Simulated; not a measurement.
# Ionisation energy and size from Sc to Zn

Aim: how ionisation energy and size change along these elements, and how far this level of theory lands from NIST. Each species and its ion are run in their NIST ground configurations.

Method: scalar-relativistic Kohn-Sham, PBE, spin-polarised, spherical densities, point nucleus; open shells are filled with parallel spins first. Code: a radial shooting solver on a logarithmic mesh, Libxc functionals.

**1. The system**

```
species : Sc, Ti, V, Cr, Mn, Fe, Co, Ni, Cu, Zn
runs    : 20, each species and its next ion
```

**2. Sc, [Ar] 3d1 4s2**

The run's settings:

```text
Z 21
configuration [Ar] 3d1 4s2
relativity scalar-relativistic
functional pbe,pbe
spin polarised
nucleus point
c 137.035999084
```

**3. Sc⁺, [Ar] 3d1 4s1**

The run's settings:

```text
Z 21
configuration [Ar] 3d1 4s1
relativity scalar-relativistic
functional pbe,pbe
spin polarised
nucleus point
c 137.035999084
```

**4. Ti, [Ar] 3d2 4s2**

The run's settings:

```text
Z 22
configuration [Ar] 3d2 4s2
relativity scalar-relativistic
functional pbe,pbe
spin polarised
nucleus point
c 137.035999084
```

**5. Ti⁺, [Ar] 3d2 4s1**

The run's settings:

```text
Z 22
configuration [Ar] 3d2 4s1
relativity scalar-relativistic
functional pbe,pbe
spin polarised
nucleus point
c 137.035999084
```

**6. V, [Ar] 3d3 4s2**

The run's settings:

```text
Z 23
configuration [Ar] 3d3 4s2
relativity scalar-relativistic
functional pbe,pbe
spin polarised
nucleus point
c 137.035999084
```

**7. V⁺, [Ar] 3d4**

The run's settings:

```text
Z 23
configuration [Ar] 3d4
relativity scalar-relativistic
functional pbe,pbe
spin polarised
nucleus point
c 137.035999084
```

**8. Cr, [Ar] 3d5 4s1**

The run's settings:

```text
Z 24
configuration [Ar] 3d5 4s1
relativity scalar-relativistic
functional pbe,pbe
spin polarised
nucleus point
c 137.035999084
```

**9. Cr⁺, [Ar] 3d5**

The run's settings:

```text
Z 24
configuration [Ar] 3d5
relativity scalar-relativistic
functional pbe,pbe
spin polarised
nucleus point
c 137.035999084
```

**10. Mn, [Ar] 3d5 4s2**

The run's settings:

```text
Z 25
configuration [Ar] 3d5 4s2
relativity scalar-relativistic
functional pbe,pbe
spin polarised
nucleus point
c 137.035999084
```

**11. Mn⁺, [Ar] 3d5 4s1**

The run's settings:

```text
Z 25
configuration [Ar] 3d5 4s1
relativity scalar-relativistic
functional pbe,pbe
spin polarised
nucleus point
c 137.035999084
```

**12. Fe, [Ar] 3d6 4s2**

The run's settings:

```text
Z 26
configuration [Ar] 3d6 4s2
relativity scalar-relativistic
functional pbe,pbe
spin polarised
nucleus point
c 137.035999084
```

**13. Fe⁺, [Ar] 3d6 4s1**

The run's settings:

```text
Z 26
configuration [Ar] 3d6 4s1
relativity scalar-relativistic
functional pbe,pbe
spin polarised
nucleus point
c 137.035999084
```

**14. Co, [Ar] 3d7 4s2**

The run's settings:

```text
Z 27
configuration [Ar] 3d7 4s2
relativity scalar-relativistic
functional pbe,pbe
spin polarised
nucleus point
c 137.035999084
```

**15. Co⁺, [Ar] 3d8**

The run's settings:

```text
Z 27
configuration [Ar] 3d8
relativity scalar-relativistic
functional pbe,pbe
spin polarised
nucleus point
c 137.035999084
```

**16. Ni, [Ar] 3d8 4s2**

The run's settings:

```text
Z 28
configuration [Ar] 3d8 4s2
relativity scalar-relativistic
functional pbe,pbe
spin polarised
nucleus point
c 137.035999084
```

**17. Ni⁺, [Ar] 3d9**

The run's settings:

```text
Z 28
configuration [Ar] 3d9
relativity scalar-relativistic
functional pbe,pbe
spin polarised
nucleus point
c 137.035999084
```

**18. Cu, [Ar] 3d10 4s1**

The run's settings:

```text
Z 29
configuration [Ar] 3d10 4s1
relativity scalar-relativistic
functional pbe,pbe
spin polarised
nucleus point
c 137.035999084
```

**19. Cu⁺, [Ar] 3d10**

The run's settings:

```text
Z 29
configuration [Ar] 3d10
relativity scalar-relativistic
functional pbe,pbe
spin polarised
nucleus point
c 137.035999084
```

**20. Zn, [Ar] 3d10 4s2**

The run's settings:

```text
Z 30
configuration [Ar] 3d10 4s2
relativity scalar-relativistic
functional pbe,pbe
spin polarised
nucleus point
c 137.035999084
```

**21. Zn⁺, [Ar] 3d10 4s1**

The run's settings:

```text
Z 30
configuration [Ar] 3d10 4s1
relativity scalar-relativistic
functional pbe,pbe
spin polarised
nucleus point
c 137.035999084
```

Q: Predict the outcome of this session. Wanted: for each run, species; configuration; Δ-SCF; NIST; −ε(HOMO); its level; widest level; its <r>.

As calculated:

```csv
species,configuration,Δ-SCF (eV),NIST (eV),−ε(HOMO) (eV),its level,widest level,its <r> (bohr)
Sc,[Ar] 3d1 4s2,6.461,6.561 (exp.),3.512,3d,4s,3.77
Ti,[Ar] 3d2 4s2,6.705,6.828 (exp.),4.174,4s,4s,3.61
V,[Ar] 3d3 4s2,5.966,6.746 (exp.),4.283,4s,4s,3.48
Cr,[Ar] 3d5 4s1,7.396,6.767 (exp.),3.723,3d,4s,3.32
Mn,[Ar] 3d5 4s2,7.236,7.434 (exp.),4.464,4s,4s,3.28
Fe,[Ar] 3d6 4s2,7.836,7.902 (exp.),4.851,4s,4s,3.11
Co,[Ar] 3d7 4s2,7.733,7.881 (exp.),5.175,4s,4s,2.97
Ni,[Ar] 3d8 4s2,7.076,7.640 (exp.),5.462,4s,4s,2.85
Cu,[Ar] 3d10 4s1,8.382,7.726 (exp.),4.894,3d,4s,2.91
Zn,[Ar] 3d10 4s2,9.597,9.394 (exp.),5.979,4s,4s,2.65
```

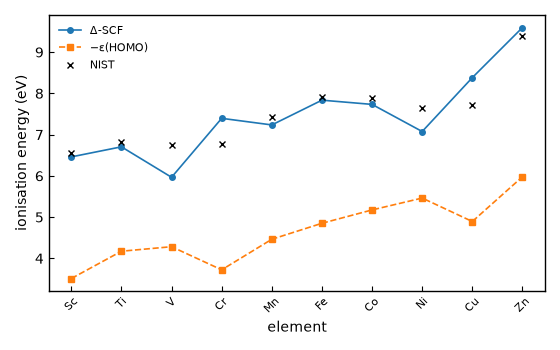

Computed and tabulated ionisation energies along the set.

In words: Reference values: NIST Atomic Spectra Database, measured. By these runs, which need not match the measured order, Zn holds its electron most tightly (9.597 eV) and V least (5.966 eV); the widest outer orbital is the 4s of Sc. Against the measured or semi-empirical entries the Δ-SCF values err by -0.8 % on average (signed), at worst -11.6 % (V). For Sc, Cr, Cu the highest level isn't the widest one, so −ε(HOMO) and <r> belong to different orbitals, and Δ-SCF follows the ion's typed configuration. Open shells are spherical and high-spin; term and fine-structure splittings are not resolved.

**Sources of the measured values.**

From NIST Atomic Spectra Database: ionisation energy of Sc 6.56149 eV; ionisation energy of Ti 6.82812 eV; ionisation energy of V 6.74619 eV; ionisation energy of Cr 6.76651 eV; ionisation energy of Mn 7.43404 eV; ionisation energy of Fe 7.90247 eV; ionisation energy of Co 7.88101 eV; ionisation energy of Ni 7.63988 eV.

Cost: 20 timed runs behind this took 0.25 to 0.42 s of wall time each (median 0.3 s), on one thread (processor not recorded).
